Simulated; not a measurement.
KNaMg2F6 (charge −0.25): single-point calculation

KNaMg2F6 (P4/mmm, 10 atoms in the cell, total charge −0.25), computed with DFT LDA, scalar-relativistic, plane waves, PAW, no spin polarisation.

The structure derives from a Materials Project entry. Figures and captions count atoms from 1; the log counts them from 0 in places.

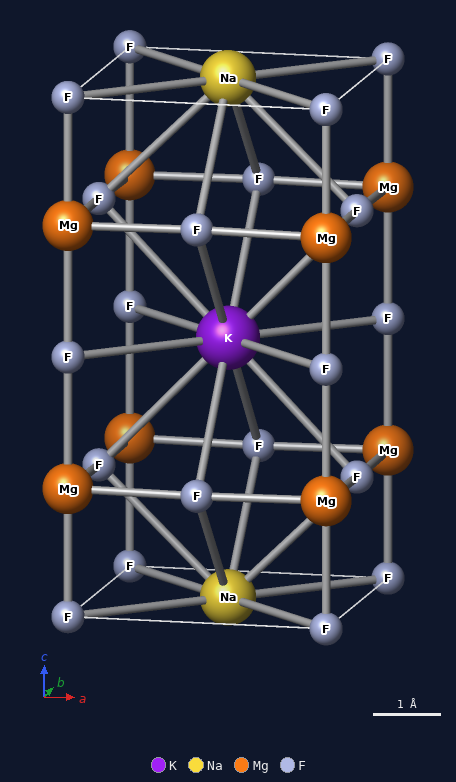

Fig. 1: The input geometry (ball-and-stick view of the cell of the calculation, seen slightly off an axis). An atom can appear more than once, as a periodic image.

Input file:
```yaml
crystal:
  lattice:
    - [4.007581, 0.0, 0.0]
    - [0.0, 4.007581, 0.0]
    - [0.0, 0.0, 7.99487]
  atoms:
    - { symbol: K, position: [0.5, 0.5, 0.5] }
    - { symbol: Na, position: [0.5, 0.5, 0.0] }
    - { symbol: Mg, position: [0.0, 0.0, 0.246633] }
    - { symbol: Mg, position: [0.0, 0.0, 0.753367] }
    - { symbol: F, position: [0.5, 0.0, 0.24352] }
    - { symbol: F, position: [0.5, 0.0, 0.75648] }
    - { symbol: F, position: [0.0, 0.5, 0.75648] }
    - { symbol: F, position: [0.0, 0.5, 0.24352] }
    - { symbol: F, position: [0.0, 0.0, 0.0] }
    - { symbol: F, position: [0.0, 0.0, 0.5] }
total_charge: -0.25
basis:
  ecutwfc: 420
  fft_grid_basis: typed
kpoints:
  mp_grid: { grid: [6, 6, 4] }
hamiltonian:
  xc: lda
  pseudopotentials: { kind: paw }
scf:
  occupations: { method: gaussian, width: 0.05 }
output:
  forces: true
  stress: true
  eigenvalues: true
  bader: true
  write_density: true
  volumetric_format: npy
```

Run as:
```bash
dft run input.yaml --threads 2 --pin off --max-ram 4096MiB --backend cpu --events-out ev --progress --plain --runs-dir out
```

What the program printed:
```
Engine: dft, aarch64-unknown-linux-gnu
Pseudopotentials: kind: paw
Pseudopotential: K, paw, valence charge 9, recommended cutoff 420 eV (normal), K.paw
Pseudopotential: Na, paw, valence charge 9, recommended cutoff 420 eV (normal), Na.paw
Pseudopotential: Mg, paw, valence charge 10, recommended cutoff 420 eV (normal), Mg.paw
Pseudopotential: F, paw, valence charge 7, recommended cutoff 420 eV (normal), F.paw
Functional definition: SPW92
  exchange = slater_x
  correlation = pw_c
Crystal: 10 atoms, lattice volume = 128.403 Å³
Basis set: ecut = 420 eV, 2475 PW (Γ)
Bands: 51, of which v1, the nominal top of the filled ones, is band 40 counted from 1 (39 counted from 0)
Symmetry: 16 space group operations
Space group: P4/mmm (ITA 123), of the structure as read, at distance tolerance 5.0e-5 Å
k-points: 30 of 144
Non-local potential: K, projectors of the file, l = 0: 3, l = 1: 2, l = 2: 2
Non-local potential: Na, projectors of the file, l = 0: 3, l = 1: 2, l = 2: 1
Non-local potential: Mg, projectors of the file, l = 0: 3, l = 1: 2, l = 2: 1
Non-local potential: F, projectors of the file, l = 0: 2, l = 1: 2, l = 2: 1
PAW form: soft (Blöchl's): semilocal exchange-correlation on the pseudo side does not see the compensation charge
PAW frozen core: K, regenerated for the run's functional, and the local potential with it (the file was generated under x = pbe(κ = 0.804, μ = 0.2195149727645171), c = pbe(β = 0.06672455060314922))
PAW frozen core: Na, regenerated for the run's functional, and the local potential with it (the file was generated under x = pbe(κ = 0.804, μ = 0.2195149727645171), c = pbe(β = 0.06672455060314922))
PAW frozen core: Mg, regenerated for the run's functional, and the local potential with it (the file was generated under x = pbe(κ = 0.804, μ = 0.2195149727645171), c = pbe(β = 0.06672455060314922))
PAW frozen core: F, regenerated for the run's functional, and the local potential with it (the file was generated under x = pbe(κ = 0.804, μ = 0.2195149727645171), c = pbe(β = 0.06672455060314922))
PAW one-centre angular grid: K, 110 points (default); XC on 64 Gauss nodes
PAW one-centre angular grid: Na, 110 points (default); XC on 64 Gauss nodes
PAW one-centre angular grid: Mg, 110 points (default); XC on 64 Gauss nodes
PAW one-centre angular grid: F, 110 points (default); XC on 64 Gauss nodes
Initial density: superposition of atomic densities (neutral atoms scaled as one to the charged cell's electrons: chi_scale 0, normalization atom), corrected by the library's trained network
Initial wavefunctions: pseudopotential atomic-orbital guess
Functional: x = slater, c = lda
SCF iter   1: F=—  HF=-11542.877302 eV  |F-HF|=—  |Δ(HF+E_count)|=         —  Δρ=3.08e-2  dr2=8.65e-1  ethr=1.77e-3  ⟨swp⟩=8.5  Hψ=7031  notcnv=0  defer=9
preconditioner: auto → LDOS  [metal: Δε(μ)=0.167 eV  Ē_g=18.670 eV  σ=0.050 eV  W_gap=0.50  n_scr=38 (ndim 8)  ℏωp=25.4 eV  f_vac=0.086  D(μ)=0.63/eV (n_scr^D=2)  β→1.0]
SCF iter   2: F=—  HF=-11542.946614 eV  |F-HF|=—  |Δ(HF+E_count)|=   6.93e-2  Δρ=3.89e-2  dr2=1.07e0  ethr=1.08e-3  ⟨swp⟩=2.7  Hψ=3187  notcnv=0  defer=114
SCF iter   3: F=—  HF=-11542.595026 eV  |F-HF|=—  |Δ(HF+E_count)|=   3.52e-1  Δρ=2.57e-3  dr2=5.38e-3  ethr=1.08e-3  ⟨swp⟩=2.2  Hψ=2524  notcnv=0  defer=114
SCF iter   4: F=—  HF=-11542.592847 eV  |F-HF|=—  |Δ(HF+E_count)|=   2.18e-3  Δρ=1.18e-3  dr2=1.35e-3  ethr=6.70e-6  ⟨swp⟩=2.0  Hψ=2724  notcnv=0  defer=87
automatic band count: iteration 4 solves 50 bands in place of 51: the levels show a gap, and the empty bands left out lie too high to hold charge; the band table lists the bands solved (type scf.n_extra_bands for more)
SCF iter   5: F=—  HF=-11542.592525 eV  |F-HF|=—  |Δ(HF+E_count)|=   3.23e-4  Δρ=4.71e-4  dr2=2.14e-4  ethr=1.68e-6  ⟨swp⟩=2.0  Hψ=2313  notcnv=0  defer=87
SCF iter   6: F=—  HF=-11542.592474 eV  |F-HF|=—  |Δ(HF+E_count)|=   5.04e-5  Δρ=8.68e-5  dr2=1.16e-5  ethr=2.67e-7  ⟨swp⟩=2.0  Hψ=2271  notcnv=0  defer=82
SCF iter   7: F=—  HF=-11542.592473 eV  |F-HF|=—  |Δ(HF+E_count)|=   1.39e-6  Δρ=5.65e-5  dr2=2.56e-6  ethr=1.45e-8  ⟨swp⟩=2.0  Hψ=2345  notcnv=0  defer=82
SCF iter   8: F=-11542.592472 eV  HF=-11542.592472 eV  |F-HF|=2.06e-8  |Δ(HF+E_count)|=   6.69e-7  Δρ=5.11e-6  dr2=1.81e-8  ethr=1.25e-10  ⟨swp⟩=9.1  Hψ=7186  notcnv=0
SCF 1 converged in 8 iterations: F = -11542.592472 eV  dr2 = 1.81e-8
  greatest PAW one-centre occupation: 1.000 electrons in one spin orbital (limit 2), on the Mg atom at site 3 (counted from 0), in its partial waves of l = 1
```

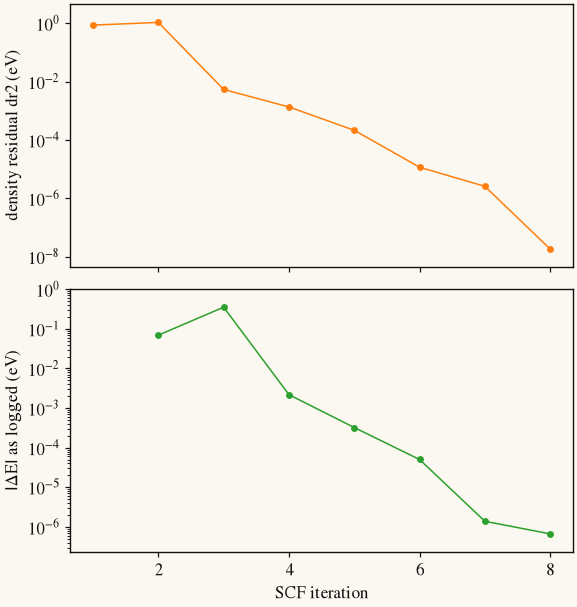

Fig. 2: Convergence of the self-consistent field: density residual dr2 and size of the energy change against the SCF iteration. The residual falls almost steadily, with no more than small rises.

```
SCF converged after 8 iterations
Free energy (F): -11542.592472 eV
Harris-Foulkes:  -11542.592472 eV  (|F-HF|=2.06e-8)
Internal energy: -11542.591688 eV  (E = F + TS)
E sigma→0 (E₀):  -11542.592080 eV
Entropy (-TS):   -0.000784 eV (-0.078 meV/atom)
Fermi energy:    8.447940 eV
--- Per-component energies (eV) ---
  E_band       = -1203.942188
  E_kinetic    = 1766.635850
  E_local      = -8316.518212  (includes V_loc(G=0)·N_el)
  E_nonlocal   = 777.697885
  E_hartree    = 2999.732033
  E_xc         = -702.259964
  E_vxc        = -901.182615  (∫ρ·V_xc dr)
  E_paw        = -2655.075879  (= ΣΔE_a)
  E_vpaw       = -530.048182  (= ΣTr[D̂ρ^β])
  E_aug_tail   = 0.011980  (compensation charges beyond the density's cutoff)
  E_ewald      = -5414.194241
  E_core_change = 1.378859  (= ΣΔE_core)
  E_smearing   = -0.000784  (= −TS)
  E_closure    = 0.000000  (closes the sum)
  E_deformation_potential = -3.230602  (in the stress; not in F)
  Σ components = -11542.592472   (vs F -11542.592472, Δ=0.00e0)
--- Forces (eV/Å), atoms counted from 1 ---
  atom   1  K      0.00000000    -0.00000000     0.00000000
  atom   2  Na     0.00000000     0.00000000     0.00000000
  atom   3  Mg     0.00000000     0.00000000    -0.22367321
  atom   4  Mg     0.00000000     0.00000000     0.22367321
  atom   5  F     -0.00000000     0.00000000     0.17901341
  atom   6  F     -0.00000000     0.00000000    -0.17901341
  atom   7  F      0.00000000     0.00000000    -0.17901341
  atom   8  F     -0.00000000     0.00000000     0.17901341
  atom   9  F     -0.00000000     0.00000000     0.00000000
  atom  10  F     -0.00000000    -0.00000000     0.00000000
  max |Σ_I F_I| component: 6.78e-21 eV/Å
--- Stress (GPa, compression-positive) ---
       -6.631488       0.000000       0.000000
        0.000000      -6.631488       0.000000
        0.000000       0.000000      -6.419113
  P = ⅓ Tr σ = -6.5607 GPa (-65.607 kbar)
--- Band table (eV; the first three rows and the last of 30) ---
  k-point 0: bands = ["-68.4546", "-68.4546", "-45.7218", "-35.9042", "-35.8972", "-35.8970", "-35.8970", "-35.8968", "-35.8968", "-23.9937", "-18.3192", "-18.2363", "-18.2138", "-18.2138", "-17.9146", "-17.7925", "-17.5133", "-17.5046", "-17.4343", "-7.6846", "-7.6754", "-7.6754", "-1.0263", "-0.9985", "-0.9985", "-0.7564", "-0.7564", "-0.6967", "-0.0437", "0.5050", "0.5050", "0.6800", "0.9072", "0.9549", "0.9549", "1.0039", "1.0039", "1.1330", "1.1441", "1.1441", "7.5835", "10.4560", "10.8223", "11.3581", "12.3311", "13.4421", "13.4421", "13.5334", "14.4277", "15.5110"]
  k-point 1: bands = ["-68.4546", "-68.4546", "-45.7218", "-35.9032", "-35.8982", "-35.8969", "-35.8969", "-35.8968", "-35.8968", "-23.9937", "-18.3301", "-18.2138", "-18.2138", "-18.1982", "-17.9871", "-17.7400", "-17.5122", "-17.5059", "-17.4418", "-7.6846", "-7.6754", "-7.6754", "-1.0207", "-0.9765", "-0.9765", "-0.7926", "-0.7926", "-0.7825", "0.1670", "0.5499", "0.5499", "0.7120", "0.8723", "0.9294", "0.9294", "0.9756", "1.0243", "1.0243", "1.1163", "1.1163", "7.8406", "9.6500", "11.1969", "11.3887", "12.7522", "13.4384", "13.4384", "13.5389", "14.5002", "15.5059"]
  k-point 2: bands = ["-68.4546", "-68.4546", "-45.7218", "-35.9012", "-35.9001", "-35.8969", "-35.8969", "-35.8968", "-35.8968", "-23.9937", "-18.3373", "-18.2138", "-18.2138", "-18.1379", "-18.0676", "-17.7043", "-17.5098", "-17.5083", "-17.4502", "-7.6846", "-7.6754", "-7.6754", "-1.0098", "-0.9410", "-0.9410", "-0.8533", "-0.8411", "-0.8411", "0.5243", "0.6011", "0.6011", "0.6512", "0.7879", "0.7936", "0.9019", "0.9019", "1.0630", "1.0630", "1.0655", "1.0655", "8.3220", "8.9125", "11.3087", "11.4200", "13.1574", "13.4348", "13.4348", "13.5443", "14.9432", "15.0720"]
  k-point 29: bands = ["-68.4545", "-68.4545", "-45.7213", "-35.9033", "-35.9033", "-35.9033", "-35.9033", "-35.9008", "-35.8997", "-23.9539", "-18.2494", "-18.2494", "-18.2251", "-17.9112", "-17.6862", "-17.6862", "-17.6551", "-17.6551", "-17.5641", "-7.8447", "-7.8447", "-7.7251", "-2.0938", "-2.0884", "-0.6365", "-0.4893", "-0.2728", "-0.2728", "-0.0814", "-0.0580", "-0.0580", "0.2109", "0.3851", "0.3870", "1.1011", "1.1011", "1.3208", "1.3208", "1.5120", "1.5143", "11.5518", "11.6114", "11.7546", "11.7546", "13.1356", "13.5397", "13.5397", "14.0628", "14.0629", "14.0629"]
--- Bader charges: 10 sites ---
  site symbol  charge [e]  shift [e]
     0      K      0.8440     0.0000
     1     Na      0.8731     0.0000
     2     Mg      1.7472     0.0056
     3     Mg      1.7472     0.0056
     4      F     -0.9108     0.0019
     5      F     -0.9107     0.0019
     6      F     -0.9107     0.0019
     7      F     -0.9108     0.0019
     8      F     -0.9250     0.0022
     9      F     -0.8935     0.0016
  estimated error of the sums over rays = 4.8e-4 e
```

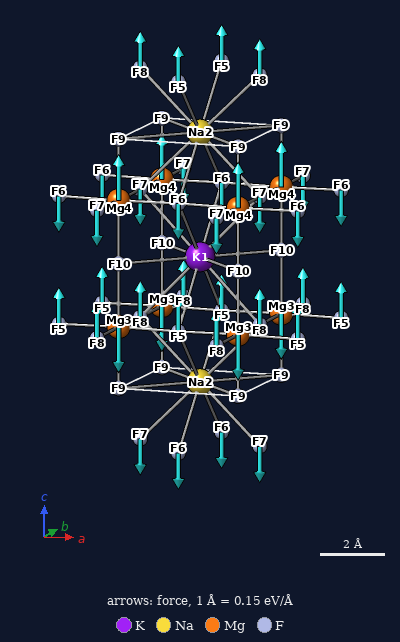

Fig. 3: Forces on the atoms as teal arrows (ball-and-stick view of the cell of the calculation, seen slightly off an axis; bonded neighbours outside the cell are drawn too; atoms are numbered from 1 in the order of the input). The largest act on Mg3, Mg4 (0.22 eV/Å); F5, F6, F7, F8 (0.18 eV/Å). The geometry is not a stationary point of this energy.

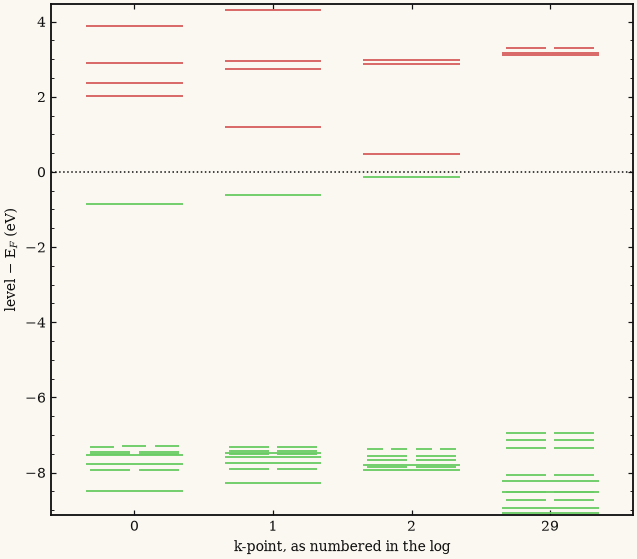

Fig. 4: Kohn–Sham levels near the Fermi level (dotted) at the few k-points that the log prints; levels within 0.02 eV of each other stand side by side. The system is metallic on the full mesh.

Key numbers:

| quantity | value |
| --- | --- |
| outcome | converged |
| space group (tolerance 0.01 Å) | P4/mmm (123) |
| electrons treated | 80.250 |
| free energy | −11542.5925 eV |
| Fermi energy | 8.448 eV |
| gap on the k-point mesh | none (metallic) |
| pressure | −6.56 GPa |
| largest force (length of the vector) | 0.224 eV/Å |
| hardware | 2 threads of Arm Neoverse N1, 98 GiB of memory available, shared host |
| wall time | 45 s (CPU time 88 s) |
| peak memory | 0.45 GiB |

The cell is charged and computed with a neutralising background, so its energy and pressure depend on the cell and aren't those of a real crystal.
